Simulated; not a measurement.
# How the atoms sit in LiC₆

LiC₆, hexagonal, space group P6/mmm (No. 191), with a = 4.310 Å and c = 3.649 Å. Cell and atoms were relaxed with PBEsol.

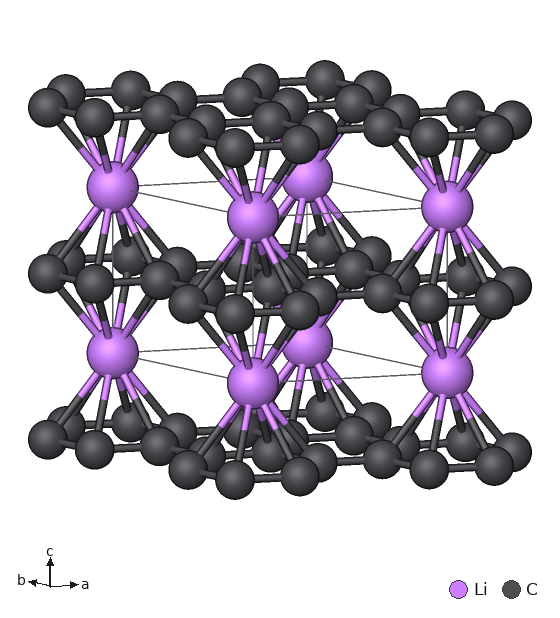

The frame is the conventional cell. Atoms beyond the cell are drawn where they complete the neighbours of those inside.

## Read from the plot

1. How many C atoms surround each Li, and how far away?
2. And seen from C: to which atoms is it bound?

## Answers

1. Twelve C, 2.32 Å away.
2. To three C and two Li.

The run says nothing on whether this crystal structure is the stable one.

Cost of the run (cell relaxation, PBEsol, LiC6, 7 atoms, k-mesh 10×10×11, cutoff 420 eV): 21 s of wall time on 1 thread of Arm Neoverse V1, shared host.
